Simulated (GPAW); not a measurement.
# AlP: plasmons and their dispersion

Aim: the loss function of AlP against energy and momentum transfer, as electron energy-loss or inelastic X-ray scattering sees it. The cell comes from an older database entry, whose edges can differ from later determinations, mostly by under a per cent.

Main program and level: GPAW 26.7.0; DFT, PBE, plane-wave PAW (GPAW data sets), scalar-relativistic, RPA, finite momentum transfer.

The database entry behind the starting cell differs from later determinations by our own check (0.1 to 0.3 % short, probably kX units), so it need not match the best structure at ambient conditions.

**1. Starting point**

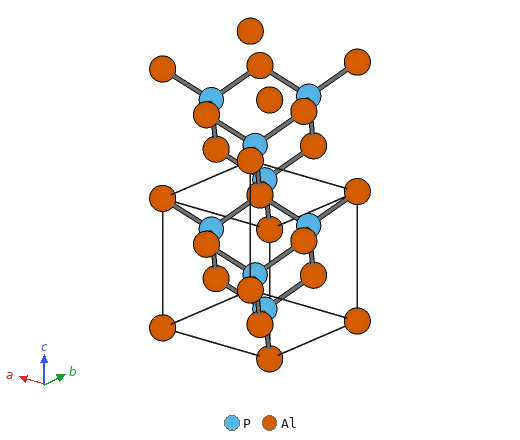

The starting structure, seen from a free direction (phosphorus blue, aluminium orange). 1×1×2 cells are drawn. This picture shows the conventional cell, with its axes. Bonds to atoms that aren't drawn are left out. Some periodic images of atoms are drawn too.

**2. Ground state**

First the ground state: is it a metal or has it a gap?

This step: DFT, PBE, plane-wave PAW (GPAW data sets), scalar-relativistic, ground state (GPAW 26.7.0).

gs.py reads:

```python
from ase import Atoms
from ase.dft.bandgap import bandgap
from gpaw import GPAW, PW, FermiDirac

atoms = Atoms(['P', 'Al'],
              cell=[[0.00000000, 2.72550000, 2.72550000],
                    [2.72550000, 0.00000000, 2.72550000],
                    [2.72550000, 2.72550000, 0.00000000]],
              scaled_positions=[[0.75000000, 0.75000000, 0.75000000],
                                [0.00000000, 0.00000000, 0.00000000]],
              pbc=[True, True, True])
atoms.calc = GPAW(mode=PW(450), xc='PBE', kpts={'size': (7, 7, 7), 'gamma': True},
                  occupations=FermiDirac(0.05), maxiter=150, txt='gs.txt')
print('energy (eV)', atoms.get_potential_energy())
print('Fermi level (eV)', atoms.calc.get_fermi_level())
print('valence electrons', atoms.calc.get_number_of_electrons())
print('gap (eV)', bandgap(atoms.calc, output=None)[0])
print('direct gap (eV)', bandgap(atoms.calc, direct=True, output=None)[0])
atoms.calc.write('gs.gpw')
```

Started as:

```sh
$ OMP_NUM_THREADS=1 python gs.py
```

Numbers of over 12 decimals in the logs are rounded to 6 here.

The log of the run:

```text
__  _  _
 | _ |_)|_||  |
 |__||  | ||/\| - 26.7.0

Versions:
  Python: 3.12.14
  ASE:    3.29.0
  Numpy:  2.5.5
  Scipy:  1.18.1
  Libxc:  7.0.0

Input parameters:
  mode=PW(ecut=450.000000),
  kpts=MonkhorstPack(size=(7, 7, 7), gamma=True),
  maxiter=150,
  occupations=Occupations(name='fermi-dirac', width=0.05, fixmagmom=False),
  xc=XC(name='PBE')

Diagonalizing LCAO Hamiltonian
Converting LCAO to pw mode

[...]
|          6 |         8.862 |     0.000 |
|          7 |         8.862 |     0.000 |

Gap: 1.696 eV
Transition (v -> c):
  (s=0, k=0, n=3, [0.00, 0.00, 0.00]) -> (s=0, k=16, n=4, [0.43, 0.43, 0.00])
Direct/indirect transitions are different
Direct gap: 3.343 eV
Transition at: (s=0, k=0, n=3, [0.00, 0.00, 0.00])

--- standard output ---
energy (eV) -10.322942
Fermi level (eV) 5.133097
valence electrons 8.0
gap (eV) 1.696201
direct gap (eV) 3.343292
[key lines of the parts left out:]
Converged in 8 steps
Free energy:     -10.322942
dipole moment: (-6.402237, -6.402237, -6.402237)  # |e|*Ang
```

The job ended after 2.8 s (1 thread of Arm Neoverse V2, shared host; peak memory 0.13 GiB).

This step gave:

```
energy                 : -10.32 eV
Fermi energy           : 5.133 eV
gap on the k-mesh      : 1.696 eV
direct gap on the mesh : 3.343 eV
electrons              : 8
```

There is a gap, 1.70 eV on this mesh (points off the mesh can give less).

**3. Bands for the response**

At the fixed density, many empty bands are solved on the mesh of the response, since the spectrum sums over them.

This step: DFT, PBE, plane-wave PAW (GPAW data sets), scalar-relativistic, bands at fixed density (GPAW 26.7.0).

nscf.py reads:

```python
from ase.dft.bandgap import bandgap
from gpaw import GPAW, FermiDirac

calc = GPAW('gs.gpw').fixed_density(kpts={'size': (16, 16, 16), 'gamma': True}, nbands=32, convergence={'bands': 26},
                                    occupations=FermiDirac(0.001), txt='nscf.txt')
print('gap (eV)', bandgap(calc, output=None)[0])
print('direct gap (eV)', bandgap(calc, direct=True, output=None)[0])
print('top band over the Fermi level (eV)', min(calc.get_eigenvalues(kpt=k)[25] for k in range(len(calc.get_ibz_k_points()))) - calc.get_fermi_level())
calc.write('full.gpw', mode='all')
```

Started as:

```sh
$ OMP_NUM_THREADS=1 python nscf.py
```

The log of the run:

```text
Diagonalizing LCAO Hamiltonian
Converting LCAO to pw mode
convergence criteria:
- Maximum integral of absolute [eigenst]ate change: 4e-08 eV^2 / valence electron
maximum number of iterations: 150

SCF iterations
|iter     |      energy | eigst |  dens |
|iter:   1||             | +3.43 |       |
|iter:   2||             | +1.68 |       |
|iter:   3||             | -0.47 |       |
[...]
|iter:   7||             | -6.23 |       |
|iter:   8||             | -7.21 |       |
|iter:   9||             | -7.77c|       |
SCF steps: 9
  __  _  _
 | _ |_)|_||  |
 |__||  | ||/\| - 26.7.0

Versions:
  Python: 3.12.14
  ASE:    3.29.0
  Numpy:  2.5.5
  Scipy:  1.18.1
  Libxc:  7.0.0

Input parameters:
  mode=PW(ecut=450.000000),
  convergence={'bands': 26},
  gpts=array([20, 20, 20]),
  kpts=MonkhorstPack(size=(16, 16, 16), gamma=True),
  maxiter=150,
  nbands=32,
  occupations=Occupations(name='fermi-dirac', width=0.001, fixmagmom=False),
  parallel={},
  xc=XC(name='PBE')

--- standard output ---
gap (eV) 1.566568
direct gap (eV) 3.343292
top band over the Fermi level (eV) 28.354092
```

Run time: 48 s. Hardware: 1 thread; peak memory 0.22 GiB.

This step gave:

```
gap on the k-mesh : 1.567 eV
```

**4. Loss at finite momentum**

The inverse dielectric function at finite momentum is what electrons and inelastic X-rays measure.

This step: DFT, PBE, plane-wave PAW (GPAW data sets), scalar-relativistic, RPA, finite momentum transfer (GPAW 26.7.0).

eels.py reads:

```python
import numpy as np
from gpaw.response.df import DielectricFunction

df = DielectricFunction('full.gpw', frequencies={'type': 'nonlinear', 'domega0': 0.03, 'omega2': 8},
                        ecut=50,
                        eta=0.15,
                        nbands=26,
                        txt='df.txt')
for i, q_c in enumerate([[0.0000000000, 0.0000000000, 0.0625000000], [0.0000000000, 0.0000000000, 0.1250000000], [0.0000000000, 0.0000000000, 0.1875000000], [0.0000000000, 0.0000000000, 0.3750000000], [0.0000000000, 0.0000000000, 0.5000000000]]):
    df.get_eels_spectrum(xc='RPA', q_c=np.array(q_c), filename=f'eels_{i}.csv')
```

Started as:

```sh
$ OMP_NUM_THREADS=1 python eels.py
```

The log of the run:

```text
Using integrator: PointIntegrator
NonLinearFrequencyDescriptor(from 0.000 to 45.181 eV, 452 points)
Nonperiodic BCs:  [False False False]
Using integrator: PointIntegrator
NonLinearFrequencyDescriptor(from 0.000 to 45.181 eV, 452 points)
Nonperiodic BCs:  [False False False]

Calculating chi0 body with:
    Ground state adapter containing:
    Number of spins: 1
    Number of kpoints: 4096
    Number of irreducible kpoints: 145
    Number of completely occupied states: 4
    Number of partially occupied states: 4

    Linear response parametrization:
    q_c: [0.0, 0.0, 0.0625]
    Number of frequency points: 452
    Planewave cutoff: 50.0
    Number of bands: 26
    Number of planewaves: 27
    Broadening (eta): 0.15

Integrating chi0 body.

Symmetries of q_c:
    Direct symmetries (Uq -> q): 6
    Indirect symmetries (TUq -> q): 0
In total 6 allowed symmetries.

816 groups of equivalent kpoints. 80.078125% reduction.

Integral kind: spectral function
```

Wall time 49 s (1 thread); peak memory 0.23 GiB.

This step gave:

| Item | Value |
| --- | --- |
| centre of weight of the strongest loss peak in the window | 16.86 eV |

The momentum lies along (0.58, 0.58, -0.58); shown as far as the bands summed reach, 28 eV. The loss function −Im 1/ε(q,E) by energy loss; read off at these points:

```csv
energy loss (eV),q = 0.12 Å⁻¹,q = 0.25 Å⁻¹,q = 0.37 Å⁻¹,q = 0.75 Å⁻¹,q = 1.00 Å⁻¹
0.00,0,0,0,0,0
2.50,0.00410,0.00391,0.00372,0.00345,0.00277
5.00,0.0661,0.0533,0.0451,0.0272,0.0205
7.50,0.150,0.147,0.148,0.108,0.0950
10.00,0.307,0.293,0.246,0.227,0.195
12.50,0.665,0.606,0.597,0.497,0.377
15.00,2.41,2.16,1.79,0.923,0.628
17.50,3.15,3.17,3.09,1.90,1.22
19.69,1.50,1.60,1.76,2.44,1.89
20.00,1.27,1.35,1.49,2.32,1.92
22.50,0.476,0.525,0.594,1.07,1.71
25.00,0.259,0.270,0.282,0.377,0.631
27.50,0.168,0.161,0.158,0.171,0.262
```

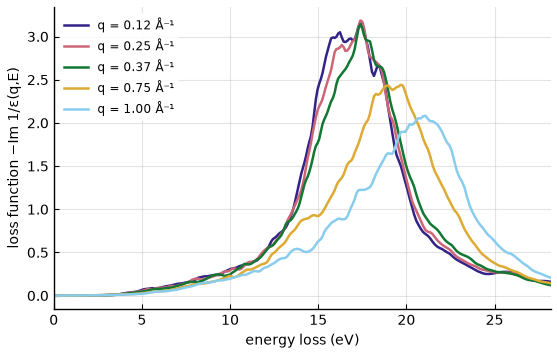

Loss function −Im 1/ε(q,E), plotted against energy loss.

The loss function −Im 1/ε(q,E) (q = 0.12 Å⁻¹) has its highest peak at 17.4 eV.

**5. Another setting tried**

In this try the input is made faulty on purpose, to show what that does.

eels.py reads:

```python
import numpy as np
from gpaw.response.df import DielectricFunction

df = DielectricFunction('full.gpw', frequencies={'type': 'nonlinear', 'domega0': 0.03, 'omega2': 8},
                        ecut=50,
                        eta=0.15,
                        nbands=26,
                        txt='df.txt')
for i, q_c in enumerate([[0.0137000000, 0.0000000000, 0.0000000000]]):
    df.get_eels_spectrum(xc='RPA', q_c=np.array(q_c), filename=f'eels_{i}.csv')
```

Started as:

```sh
$ OMP_NUM_THREADS=1 python eels.py
```

The log of the run:

```text
Using integrator: PointIntegrator
NonLinearFrequencyDescriptor(from 0.000 to 45.181 eV, 452 points)
Nonperiodic BCs:  [False False False]
Using integrator: PointIntegrator
NonLinearFrequencyDescriptor(from 0.000 to 45.181 eV, 452 points)
Nonperiodic BCs:  [False False False]

Calculating chi0 body with:
    Ground state adapter containing:
    Number of spins: 1
    Number of kpoints: 4096
    Number of irreducible kpoints: 145
    Number of completely occupied states: 4
    Number of partially occupied states: 4

    Linear response parametrization:
    q_c: [0.0137, 0.0, 0.0]
    Number of frequency points: 452
    Planewave cutoff: 50.0
    Number of bands: 26
    Number of planewaves: 27
    Broadening (eta): 0.15

Integrating chi0 body.

Symmetries of q_c:
    Direct symmetries (Uq -> q): 6
    Indirect symmetries (TUq -> q): 0
In total 6 allowed symmetries.

816 groups of equivalent kpoints. 80.078125% reduction.

Integral kind: spectral function

--- standard output ---
[traceback left out]
ValueError: Requested k-point is not on the grid. Please check that your q-points of interest are commensurate with the k-point grid.
```

Run time: 1.5 s. Hardware: 1 thread; peak memory 0.21 GiB.

The program refused the input before any cycle.

The program's message: “ValueError: Requested k-point is not on the grid. Please check that your q-points of interest are commensurate with the k-point grid.”

The fault put into the input: a momentum transfer that is no difference of mesh points.

The cure is to go back to the base run's input.

**6. Summary of results**

| Quantity | Value |
| --- | --- |
| centre of weight of the strongest loss peak in the window (loss at finite momentum, q = 0.12 per Å) | 16.9 eV |

At q = 0.12 Å⁻¹ the loss function has distinct maxima near 17.4 eV and 18.4 eV. Loss at finite momentum: the centre of weight of the main loss peak, taken over the points above half height, moves from 16.9 eV at q = 0.12 Å⁻¹ to 20.6 eV at 1.00 Å⁻¹. Heights and fine structure depend on the k-mesh and the broadening typed. The window ends at 28 eV, and stronger loss can lie above it. Excitons are missing, and the PBE gap sets the onset of loss too low as a rule. Besides steps told in other documents, this task had 1 run with a known fault of program or setting; those not told in a step above aren't shown.

[Machine, clock and banner lines and Python warnings are left out of the logs.]

[Logs are printed without paths, hosts, clocks, repeated set-up lines and the standing remarks that a program may print on its own settings, such as how far it seeks lower states.]

[Hosts, paths, dates, database ids (printed as entryN), source tags and the programs' standing remarks are cut or masked in the printed files.]
